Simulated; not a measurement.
**Si3H8O: a short trajectory**

Aim: follow Si3H8O for 20 steps at constant energy (1000 K) and see how far bonds stretch and how energy moves between motion and potential.

Computed with an electronic-structure code, Gaussian basis. Level: r2SCAN/def2-SVP with D4 dispersion.

### 1 The relaxed structure

An earlier PBE0-D4 in a triple-zeta def2 set relaxation fixed the geometry.

SMILES `O[SiH]([SiH3])[SiH3]`, 12 atoms, charge 0, spin multiplicity 1.

Atoms are counted from 1 here; the program's logs count them from 0.

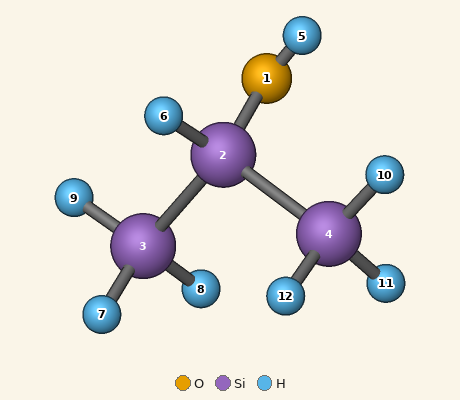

The geometry (oxygen amber, silicon purple, hydrogen blue); atoms are numbered from 1 in the order of the file.

### 2 The run

The input, in.yaml:

```yaml
crystal:
  periodic: [false, false, false]
  atoms:
    - {symbol: O, position_ang: [-1.487995, 1.437904, -0.423562]}
    - {symbol: Si, position_ang: [-0.019949, 0.761348, -0.046444]}
    - {symbol: Si, position_ang: [-0.266729, -0.284932, 2.030853]}
    - {symbol: Si, position_ang: [0.695367, -0.774935, -1.673024]}
    - {symbol: H, position_ang: [-1.555654, 1.906704, -1.256834]}
    - {symbol: H, position_ang: [1.040733, 1.811175, 0.060369]}
    - {symbol: H, position_ang: [1.043702, -0.881006, 2.411326]}
    - {symbol: H, position_ang: [-1.277129, -1.373286, 1.949785]}
    - {symbol: H, position_ang: [-0.678075, 0.681865, 3.083612]}
    - {symbol: H, position_ang: [0.743346, -0.135031, -3.018712]}
    - {symbol: H, position_ang: [-0.222224, -1.944017, -1.748168]}
    - {symbol: H, position_ang: [2.061607, -1.260991, -1.335001]}
basis:
  gaussian: {orbitals: def2-SVP}
hamiltonian: {xc: {name: r2SCAN}, dispersion: d4}
md: {timestep: 1 fs, n_steps: 20, ensemble: nve, temperature: 1000, initial_velocities: maxwell_boltzmann, seed: 585}
```

On the command line:

```console
$ dft run in.yaml --threads 4 --pin off --events-out ev --progress --plain --max-ram 10444MiB
```

Log (excerpt; [...] marks lines left out):

```text
Functional definition: r2SCAN
  name "r2SCAN"
  cite "Furness, Kaplan, Ning, Perdew & Sun, J. Phys. Chem. Lett. 11, 8208 (2020) doi:10.1021/acs.jpclett.0c02405"
  cite "Furness, Kaplan, Ning, Perdew & Sun, J. Phys. Chem. Lett. 11, 9248 (2020) doi:10.1021/acs.jpclett.0c03077"
  parent r2scan
[...]
1195 factors; their error is unknown
[...]
mean field -25798.44906804 eV, -948.0755164336 hartree, gradient 8.7e-5 eV, S^2 0.000000; 0 other end points of the search recorded, 0 dependent functions left out
[...]
reference -25798.44908026 eV, -948.0755168828 hartree; 29, 29 occupied and 79, 79 virtual orbitals, 1195 factors
md step     0: t =     0.00 fs  T =  1000.0 K  F+E_penalty+E_count = -25798.51796381 eV  E_kin = 1.292600 eV  conserved = -25797.22536382 eV  (25 SCF iters)
[...]
md step     5: t =     5.00 fs  T =   522.5 K  F+E_penalty+E_count = -25797.88864352 eV  E_kin = 0.675345 eV  conserved = -25797.21329902 eV  (29 SCF iters, 3 dispersion substeps)
[...]
md step    10: t =    10.00 fs  T =   311.7 K  F+E_penalty+E_count = -25797.61738896 eV  E_kin = 0.402878 eV  conserved = -25797.21451086 eV  (29 SCF iters, 3 dispersion substeps)
[...]
md step    15: t =    15.00 fs  T =   629.3 K  F+E_penalty+E_count = -25798.03579308 eV  E_kin = 0.813431 eV  conserved = -25797.22236179 eV  (29 SCF iters, 3 dispersion substeps)
[...]
md step    19: t =    19.00 fs  T =   530.3 K  F+E_penalty+E_count = -25797.89771352 eV  E_kin = 0.685520 eV  conserved = -25797.21219318 eV  (28 SCF iters, 3 dispersion substeps)
[...]
md step    20: t =    20.00 fs  T =   519.6 K  F+E_penalty+E_count = -25797.88594597 eV  E_kin = 0.671596 eV  conserved = -25797.21434955 eV  (27 SCF iters, 3 dispersion substeps)
Total energy: -25797.88595816 eV, -948.0548225274 hartree
Atom 0 at    -1.558847     1.440302    -0.444182 Å, force     0.775842    -0.524138     0.402476 eV/Å
Atom 1 at    -0.022377     0.822649    -0.011771 Å, force    -0.514398    -0.482312    -0.687748 eV/Å
Atom 2 at    -0.264694    -0.307718     2.001158 Å, force     1.155875     1.708257     1.656858 eV/Å
Atom 3 at     0.743097    -0.815081    -1.660388 Å, force    -1.673235    -0.544771     1.001652 eV/Å
Atom 4 at    -1.722367     1.775993    -1.329953 Å, force     0.171104     0.037933    -0.201022 eV/Å
Atom 5 at     0.984433     1.927921     0.094879 Å, force     0.017031    -0.042517     0.090112 eV/Å
Atom 6 at     1.047807    -1.034269     2.238593 Å, force    -0.213768     0.202492    -0.123909 eV/Å
Atom 7 at    -1.285683    -1.362210     2.124087 Å, force    -0.491833     0.035113     0.028056 eV/Å
Atom 8 at    -0.252440     0.904742     3.146185 Å, force    -0.346066    -1.680391    -1.168559 eV/Å
Atom 9 at     0.911504     0.031595    -2.793298 Å, force     0.374639     0.683602    -1.406898 eV/Å
Atom 10 at    -0.568116    -1.604522    -1.925325 Å, force     0.716698     0.319220     0.118632 eV/Å
Atom 11 at     1.846826    -1.826478    -1.572287 Å, force     0.028111     0.287513     0.290351 eV/Å
Dipole moment:     0.044102     0.086144    -0.241887 e Å
```

It took 43 s on 4 threads of Arm Neoverse V2, shared host; peak memory 0.59 GiB.

### 3 The trajectory

Step by step, with energies from the first frame:

```csv
time (fs),T (K),potential (meV),conserved (meV),Si3–H9 (Å)
0.0,1000,0.0,0.00,1.487
1.0,948,71.1,4.03,1.545
2.0,826,233.5,9.15,1.596
3.0,693,409.7,12.48,1.633
4.0,587,546.5,13.24,1.652
5.0,522,629.3,12.07,1.653
6.0,486,674.4,10.43,1.635
7.0,459,708.3,9.07,1.600
8.0,423,754.2,8.35,1.552
9.0,371,822.5,8.93,1.496
10.0,312,900.6,10.85,1.441
11.0,273,953.6,13.85,1.398
12.0,290,933.8,15.95,1.378
13.0,381,813.0,13.23,1.387
14.0,516,632.3,7.14,1.422
15.0,629,482.2,3.00,1.474
16.0,671,428.0,3.11,1.533
17.0,640,471.9,6.90,1.588
18.0,577,559.1,11.67,1.631
19.0,530,620.2,13.17,1.659
20.0,520,632.0,11.01,1.668
```

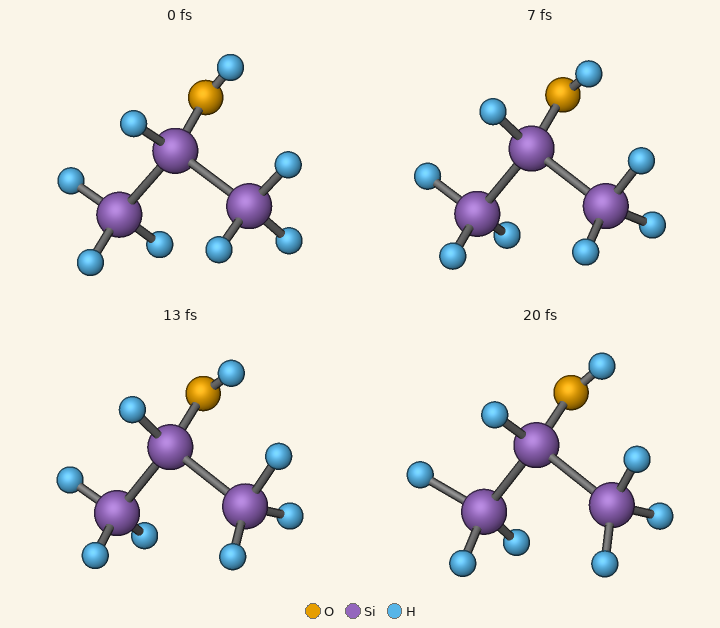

Four frames; sticks are those of the first frame.

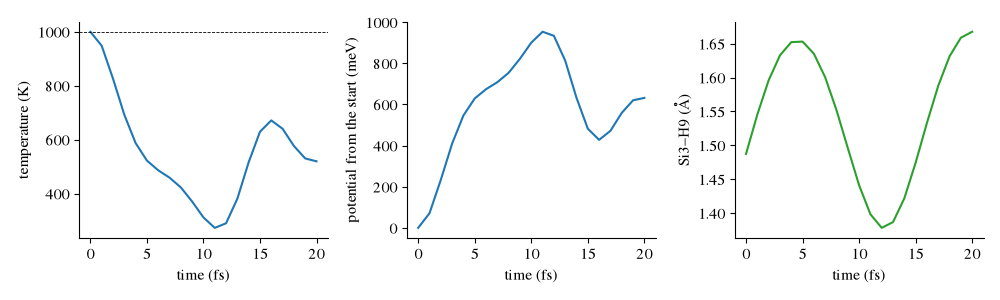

Temperature (the set value dashed), potential energy and the bond that swings most.

Positions (Å) and forces (eV/Å) at 20.0 fs:

```xyz
12

O    -1.559    1.440   -0.444    0.776   -0.524    0.402
Si   -0.022    0.823   -0.012   -0.514   -0.482   -0.688
Si   -0.265   -0.308    2.001    1.156    1.708    1.657
Si    0.743   -0.815   -1.660   -1.673   -0.545    1.002
H    -1.722    1.776   -1.330    0.171    0.038   -0.201
H     0.984    1.928    0.095    0.017   -0.043    0.090
H     1.048   -1.034    2.239   -0.214    0.202   -0.124
H    -1.286   -1.362    2.124   -0.492    0.035    0.028
H    -0.252    0.905    3.146   -0.346   -1.680   -1.169
H     0.912    0.032   -2.793    0.375    0.684   -1.407
H    -0.568   -1.605   -1.925    0.717    0.319    0.119
H     1.847   -1.826   -1.572    0.028    0.288    0.290
```

### 4 What came out

| quantity | value |
| --- | --- |
| length | 20 steps of 1.0 fs |
| temperature, first and last frame | 1000, 520 K |
| temperature, second half | mean 485 K, from 273 to 671 K |
| swing of the potential | 954 meV |
| largest change of the conserved energy | 15.95 meV |
| range of Si3–H9 | 1.378 to 1.668 Å |

In words: The temperature starts at 1000 K and ranges from 273 to 1000 K; in so small a system it swings widely. The conserved energy moves by 15.95 meV, 1.7 % of the potential's swing, so the step is short enough for this stretch. Si3–H9 swings most, by 0.29 Å; no bond breaks. A run of 20 fs gives no averages.
